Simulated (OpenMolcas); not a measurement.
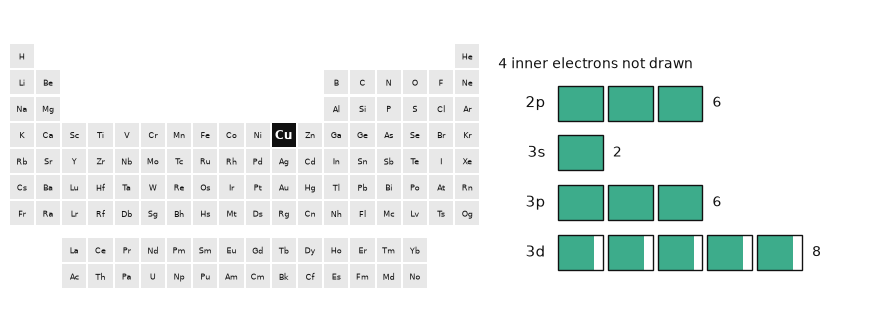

Left, the place of copper in the periodic table; right, the outer shells of the leading configuration of the lowest level: a box for each of the 2l + 1 orbitals, shaded by the share of the shell that is filled, with the electron count at the right.

**Run report: Cu³⁺, multiconfigurational calculation**

Cu³⁺, among 6 point charges of −2 e at 1.8 Å, tetragonal octahedron (D4h), axial distortion 1.03, whose field is part of the energies. Computed at this level: state-averaged CASSCF, active space 8 electrons in the shell 3d, basis ANO-RCC-VTZP, DKH2 scalar Hamiltonian, spin-orbit coupling by RASSI with atomic mean-field integrals (OpenMolcas).

### The input
```
&GATEWAY
Coord
1

Cu 0.0 0.0 0.0
Basis=ANO-RCC-VTZP
Group=XYZ
NoMove
AngMom=0.0 0.0 0.0
AMFI
XField
3 Angstrom 0
1.800000 0.000000 0.000000 -2.000000
0.000000 1.800000 0.000000 -2.000000
0.000000 0.000000 1.854000 -2.000000
&SEWARD
&RASSCF
FileOrb=start.orb
Symmetry=1
Spin=3
nActEl=8 0 0
Inactive=3 6
Ras2=5 0
CIRoot=10 10 1
SDav=10
CIMx=300
Iter=120 100
PrWF=0.3
OrbListing=Nothing
MaxOrb=0
>>> COPY $Project.JobIph JOB001
&RASSCF
FileOrb=start.orb
Symmetry=1
Spin=1
nActEl=8 0 0
Inactive=3 6
Ras2=5 0
CIRoot=15 15 1
SDav=15
CIMx=300
Iter=120 100
PrWF=0.3
OrbListing=Nothing
MaxOrb=0
>>> COPY $Project.JobIph JOB002
&RASSI
NrOfJobIphs=2 10 15
1 2 3 4 5 6 7 8 9 10
1 2 3 4 5 6 7 8 9 10 11 12 13 14 15
IphNames
JOB001
JOB002
EJob
SpinOrbit
DIPRint=1.0
SOCoupling=1000.0
Subsets=2
Property=9
'ANGMOM' 1 'ANGMOM' 2 'ANGMOM' 3 'MLTPL  1' 1 'MLTPL  1' 2 'MLTPL  1' 3
'AMFI' 1 'AMFI' 2 'AMFI' 3
SOProperty=3
'ANGMOM' 1 'ANGMOM' 2 'ANGMOM' 3
```

The file start.orb holds starting orbitals from an earlier step. A driver script formed the levels outside the program, from RASSI's spin-orbit matrix and the active-space energies, averaged over the components of each term or state.

Hardware: 1 thread of Arm Neoverse V2, 24 GiB of memory available, shared host.

Command:
```bash
OMP_NUM_THREADS=1 MOLCAS_MEM=1689 MOLCAS_PROJECT=a pymolcas a.inp > a.log  # once for each step of the input, in one work folder
```

### Output (extracts)
```
--- SEWARD ---
Basis set label: CU.ANO-RCC...6S5P3D2F1G.

      Electronic valence basis set:
      ------------------
      Associated Effective Charge  29.000000 au
      Associated Actual Charge     29.000000 au
      Nuclear Model: Point charge

      Shell  nPrim  nBasis  Cartesian Spherical Contaminant
         s      21       6        X
         p      15       5        X
         d      10       3                 X
         f       6       2                 X
         g       4       1                 X
                  Relativistic Douglas-Kroll-Hess integrals:
                    - DKH order of Hamiltonian: 2
                    - DKH order of Properties : 0
                  Atomic mean-field integrals
--- RASSCF ---
Wave function specifications:
      -----------------------------

      Number of closed shell electrons          18
      Number of electrons in active shells       8
      Max number of holes in RAS1 space          0
      Max nr of electrons in RAS3 space          0
      Number of inactive orbitals                9
      Number of active orbitals                  5
      Number of secondary orbitals              45
      Spin quantum number                      1.0
      State symmetry                             1
Orbital specifications:
      -----------------------

      Symmetry species                           1   2
                                                ag  au
      Frozen orbitals                            0   0
      Inactive orbitals                          3   6
      Active orbitals                            5   0
      RAS1 orbitals                              0   0
      RAS2 orbitals                              5   0
      RAS3 orbitals                              0   0
      Secondary orbitals                        22  23
      Deleted orbitals                           0   0
      Number of basis functions                 30  29
      Number of CSFs                            10
      Number of root(s) required                10
      Iter CI   SX   CI       RASSCF       Energy    max ROT     max BLB   max BLB  Level Ln srch  Step   QN
          iter iter root      energy       change     param      element    value   shift minimum  type update
 Nr of preliminary CI iterations:   1
      Total energies have been shifted. Add                -1000.00 au
        1   1    9    0  -660.96364171    0.00E+00  -1.62E-01*   8  16 1  7.92E-01*  0.00   0.00    SX    NO
        2   1   10    0  -661.31842692   -3.55E-01*  5.08E-02    6  12 2  4.62E-01*  0.39   0.00    SX    NO
        3   1   11    0  -661.40002671   -8.16E-02*  4.48E-02    5  11 2 -2.30E-01*  0.07   0.00    SX    NO
        4   1   11    0  -661.41827008   -1.82E-02*  3.02E-02    6  12 2  1.73E-01*  0.28   0.00    SX    NO
        5   1   11    0  -661.42960327   -1.13E-02*  1.17E-02    4  10 2 -1.15E-01*  0.13   0.60    QN   YES
        6   1    9    0  -661.43835846   -8.76E-03* -4.62E-04    3  11 1  3.64E-03*  0.19   1.02    QN   YES
        7   1    7    0  -661.43836461   -6.15E-06* -2.49E-04    3  11 1  2.49E-04*  0.19   1.05    QN   YES
        8   1    7    0  -661.43836471   -9.47E-08* -1.68E-04    6  10 1  7.18E-05   0.19   1.37    QN   YES
        9   1    6    0  -661.43836472   -1.46E-08*  3.89E-05    3  11 1 -2.71E-05   0.19   1.15    QN   YES
       10   1    5    0  -661.43836472   -9.06E-10   7.92E-06    3  11 1 -7.79E-06   0.19   1.27    QN   YES
      Convergence after 10 iterations
       11   1    5    0  -661.43836472   -7.50E-11   7.92E-06    7  15 1  9.49E-07   0.19   1.27    QN   YES
      Natural orbitals and occupation numbers for root  1
      sym 1:   2.000000   2.000000   1.000000   2.000000   1.000000
      Natural orbitals and occupation numbers for root  2
      sym 1:   1.798937   2.000000   1.798937   1.201063   1.201063
      Natural orbitals and occupation numbers for root  3
      sym 1:   2.000000   1.798937   1.798937   1.201063   1.201063
::    RASSCF root number  1 Total energy:  -1661.48629453
::    RASSCF root number  2 Total energy:  -1661.47234236
::    RASSCF root number  3 Total energy:  -1661.47234236
::    RASSCF root number  4 Total energy:  -1661.47135933
::    RASSCF root number  5 Total energy:  -1661.46076191
::    RASSCF root number  6 Total energy:  -1661.46076191
::    RASSCF root number  7 Total energy:  -1661.46037924
::    RASSCF root number  8 Total energy:  -1661.36919786
::    RASSCF root number  9 Total energy:  -1661.36510387
::    RASSCF root number 10 Total energy:  -1661.36510387
--- RASSCF ---
Wave function specifications:
      -----------------------------

      Number of closed shell electrons          18
      Number of electrons in active shells       8
      Max number of holes in RAS1 space          0
      Max nr of electrons in RAS3 space          0
      Number of inactive orbitals                9
      Number of active orbitals                  5
      Number of secondary orbitals              45
      Spin quantum number                      0.0
      State symmetry                             1
Orbital specifications:
      -----------------------

      Symmetry species                           1   2
                                                ag  au
      Frozen orbitals                            0   0
      Inactive orbitals                          3   6
      Active orbitals                            5   0
      RAS1 orbitals                              0   0
      RAS2 orbitals                              5   0
      RAS3 orbitals                              0   0
      Secondary orbitals                        22  23
      Deleted orbitals                           0   0
      Number of basis functions                 30  29
      Number of CSFs                            15
      Number of root(s) required                15
      Iter CI   SX   CI       RASSCF       Energy    max ROT     max BLB   max BLB  Level Ln srch  Step   QN
          iter iter root      energy       change     param      element    value   shift minimum  type update
 Nr of preliminary CI iterations:   1
      Total energies have been shifted. Add                -1000.00 au
        1   1    9    0  -661.33946330    0.00E+00   2.48E-03    6  14 1 -9.87E-03*  0.19   0.00    SX    NO
        2   1    9    0  -661.33957722   -1.14E-04* -7.84E-04    6  10 2 -8.16E-03*  0.18   0.00    SX    NO
        3   1    9    0  -661.33959329   -1.61E-05* -6.83E-04    4  12 2  4.26E-03*  0.18   0.00    SX    NO
        4   1    8    0  -661.33960042   -7.13E-06* -4.73E-04    6  10 2 -3.35E-03*  0.18   0.00    SX    NO
        5   1    9    0  -661.33960400   -3.58E-06* -1.97E-04    4  12 2  2.34E-03*  0.18   0.58    LS   YES
        6   1    7    0  -661.33960776   -3.76E-06* -2.70E-05    3  11 1  3.82E-05   0.18   1.00    QN   YES
        7   1    5    0  -661.33960776   -1.94E-09  -2.39E-05    6  10 1  8.88E-06   0.18   1.49    QN   YES
      Convergence after  7 iterations
        8   1    5    0  -661.33960776   -3.71E-10  -2.39E-05    4  12 2  3.50E-06   0.18   1.49    QN   YES
      Natural orbitals and occupation numbers for root  1
      sym 1:   1.720625   1.916755   1.134992   1.916755   1.310872
      Natural orbitals and occupation numbers for root  2
      sym 1:   2.000000   1.796186   1.203814   1.796186   1.203814
      Natural orbitals and occupation numbers for root  3
      sym 1:   1.690042   1.309958   2.000000   1.690042   1.309958
::    RASSCF root number  1 Total energy:  -1661.39274636
::    RASSCF root number  2 Total energy:  -1661.39146534
::    RASSCF root number  3 Total energy:  -1661.38256502
::    RASSCF root number  4 Total energy:  -1661.38256502
::    RASSCF root number  5 Total energy:  -1661.38087305
::    RASSCF root number  6 Total energy:  -1661.34377718
::    RASSCF root number  7 Total energy:  -1661.34367412
::    RASSCF root number  8 Total energy:  -1661.33744419
::    RASSCF root number  9 Total energy:  -1661.33744419
::    RASSCF root number 10 Total energy:  -1661.33452598
::    RASSCF root number 11 Total energy:  -1661.33289191
::    RASSCF root number 12 Total energy:  -1661.33147409
::    RASSCF root number 13 Total energy:  -1661.33147409
::    RASSCF root number 14 Total energy:  -1661.32951126
::    RASSCF root number 15 Total energy:  -1661.14168461
--- RASSI ---
SPIN-FREE ENERGIES:
  (Shifted by EMIN (a.u.) =      -1661.4862945286)

 SF State       Relative EMIN(au)   Rel lowest level(eV)    D:o, cm**(-1)      L_eff

     1             0.0000000000        0.0000000000              0.0000         3.0
     2             0.0139521696        0.3796578754           3062.1473         3.0
     3             0.0139521696        0.3796578754           3062.1473         3.0
     4             0.0149351993        0.4064074757           3277.8974         3.0
     5             0.0255326229        0.6947780624           5603.7630         3.0
     6             0.0255326229        0.6947780624           5603.7630         3.0
     7             0.0259152841        0.7051908066           5687.7474         3.0
    11             0.0935481709        2.5455754101          20531.4503         2.1
    12             0.0948291849        2.5804335764          20812.6004         2.2
    13             0.1037295112        2.8226237950          22765.9962         2.0
    14             0.1037295112        2.8226237950          22765.9962         2.0
    15             0.1054214743        2.8686644560          23137.3392         2.1
     8             0.1170966680        3.1863626603          25699.7480         1.0
    10             0.1211906609        3.2977658840          26598.2756         1.0
     9             0.1211906609        3.2977658840          26598.2756         1.0
    16             0.1425173520        3.8780947121          31278.9433         4.0
    17             0.1426204084        3.8808990202          31301.5616         4.0
    18             0.1488503419        4.0504241461          32668.8739         4.0
    19             0.1488503419        4.0504241461          32668.8739         4.0
    20             0.1517685438        4.1298324665          33309.3452         3.9
    21             0.1534026222        4.1742980030          33667.9840         3.9
    22             0.1548204420        4.2128788470          33979.1594         4.0
    23             0.1548204420        4.2128788470          33979.1594         4.0
    24             0.1567832651        4.2662899828          34409.9493         4.0
    25             0.3446099151        9.3773135033          75633.1341         0.1
     Dipole printing threshold changed to   1.00000000E+00
Eigenvalues of complex Hamiltonian:
   -----------------------------------
  (Shifted by EMIN (a.u.) =      -1661.4862945286)

 SO State       Relative EMIN(au)   Rel lowest level(eV)    D:o, cm**(-1)     J-value

     1            -0.0021015004        0.0000000000              0.0000         2.8
     2            -0.0021015004        0.0000000000              0.0000         2.8
     3            -0.0021009561        0.0000148113              0.1195         3.2
     4             0.0098381571        0.3248946310           2620.4519         2.5
     5             0.0107613041        0.3500147406           2823.0593         2.0
     6             0.0111883541        0.3616353638           2916.7859         3.4
     7             0.0122200372        0.3897088913           3143.2142         3.3
     8             0.0122200372        0.3897088913           3143.2142         3.3
     9             0.0157899985        0.4868524870           3926.7301         2.3
    10             0.0157899985        0.4868524870           3926.7301         2.3
    11             0.0161868475        0.4976512992           4013.8284         2.2
    12             0.0163085227        0.5009622491           4040.5330         2.4
    13             0.0194637275        0.5868197473           4733.0205         3.4
    14             0.0237858485        0.7044306502           5681.6164         2.7
    15             0.0237858485        0.7044306502           5681.6164         2.7
    16             0.0245384099        0.7249088896           5846.7845         2.7
    17             0.0289041918        0.8437078657           6804.9629         1.9
    18             0.0299408830        0.8719176705           7032.4903         2.1
    19             0.0299408830        0.8719176705           7032.4903         2.1
    20             0.0302164577        0.8794164397           7092.9719         1.4
    21             0.0310961034        0.9033528206           7286.0319         2.1
    22             0.0929631959        2.5868421698          20864.2892         2.0
    23             0.0942594869        2.6221160443          21148.7922         1.2
    24             0.1017637478        2.8263173861          22795.7871         1.8
    25             0.1017637478        2.8263173861          22795.7871         1.8
    26             0.1035021845        2.8736226587          23177.3298         1.1
    27             0.1170943753        3.2434850120          26160.4709         1.9
    28             0.1182951219        3.2761589930          26424.0043         1.5
    29             0.1182951219        3.2761589930          26424.0043         1.5
    30             0.1203070585        3.3309065758          26865.5733         1.0
    31             0.1214980508        3.3633151282          27126.9659         1.0
    32             0.1224021976        3.3879182166          27325.4032         1.1
    33             0.1224021976        3.3879182166          27325.4032         1.1
    34             0.1232181214        3.4101206323          27504.4778         1.0
    35             0.1239822478        3.4309135726          27672.1842         0.4
    36             0.1426843747        3.9398243717          31776.8266         2.3
    37             0.1427509999        3.9416373360          31791.4491         1.6
    38             0.1489816068        4.1111807853          33158.9093         3.6
    39             0.1489816068        4.1111807853          33158.9093         3.6
    40             0.1519222405        4.1911995059          33804.3038         3.6
    41             0.1535896064        4.2365708434          34170.2483         3.4
Weights of the five most important spin-orbit-free states for each spin-orbit state.

 SO State  Total energy (au)           Spin-free states, spin, and weights
 -------------------------------------------------------------------------------------------------------
    1        -0.002102       1 1.0  0.8922    4 1.0  0.0494    3 1.0  0.0477    2 1.0  0.0087    7 1.0  0.0009
    2        -0.002102       1 1.0  0.8922    4 1.0  0.0494    2 1.0  0.0477    3 1.0  0.0087    7 1.0  0.0009
    3        -0.002101       1 1.0  0.8933    3 1.0  0.0510    2 1.0  0.0510    6 1.0  0.0020    5 1.0  0.0020
    4         0.009838       3 1.0  0.4501    2 1.0  0.4501    7 1.0  0.0583    6 1.0  0.0200    5 1.0  0.0200
    5         0.010761       2 1.0  0.4496    3 1.0  0.4496    6 1.0  0.0500    5 1.0  0.0500   17 0.0  0.0007
    6         0.011188       4 1.0  0.5725    3 1.0  0.1390    2 1.0  0.1390    5 1.0  0.0739    6 1.0  0.0739
    7         0.012220       2 1.0  0.4419    4 1.0  0.3716    7 1.0  0.0644    3 1.0  0.0559    5 1.0  0.0500
    8         0.012220       3 1.0  0.4419    4 1.0  0.3716    7 1.0  0.0644    2 1.0  0.0559    6 1.0  0.0500
    9         0.015790       4 1.0  0.4567    3 1.0  0.1921    2 1.0  0.1740    1 1.0  0.1019    6 1.0  0.0292
   10         0.015790       4 1.0  0.4567    2 1.0  0.1921    3 1.0  0.1740    1 1.0  0.1019    5 1.0  0.0292
   11         0.016187       2 1.0  0.4046    3 1.0  0.4046    1 1.0  0.1042    5 1.0  0.0421    6 1.0  0.0421
   12         0.016309       2 1.0  0.3357    3 1.0  0.3357    4 1.0  0.3285   12 0.0  0.0000    6 1.0  0.0000
```

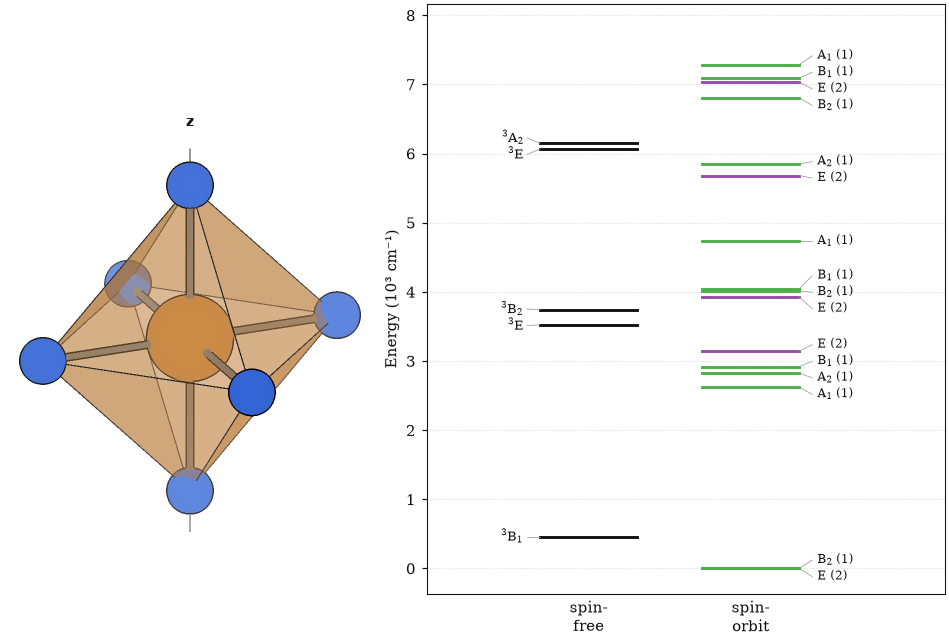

Cu³⁺ (3d⁸) among 6 point charges of −2 e at 1.8 Å, arranged as: tetragonal octahedron (D4h), axial distortion 1.03, with its levels. Labels give the representation in O, Td, D4 or D3 as the site allows (double group for half-integer spin) where it could be assigned and, in brackets, the degeneracy; spin-free states, where drawn, share the zero of the spin-orbit levels. The ground level is E, doubly degenerate, 100 % from states of spin multiplicity 3. Its principal g values are 0.00, 0.00 and 5.58, easy-axis. The next level lies at 0.12 cm⁻¹ (B₂). The lowest spin-free state is ³B₁, from the free-ion F term; of the same spin there follow at 3,060 cm⁻¹ (³E), 3,280 cm⁻¹ (³B₂) and 5,600 cm⁻¹ (³E) above it.

### Key numbers

- outcome: converged
- energy of the lowest spin-free term: −1661.48629 hartree
- energy of the lowest spin-orbit level: −1661.48840 hartree
- largest spread among components of a term: 0.0 cm⁻¹
- wall time: 4.7 s
- peak memory: 0.35 GiB

### Notes

Without dynamic correlation the splittings between terms come out too large, often by 20 to 50 %. To bear in mind: point charges lack covalency, field too small at true ligand charges.
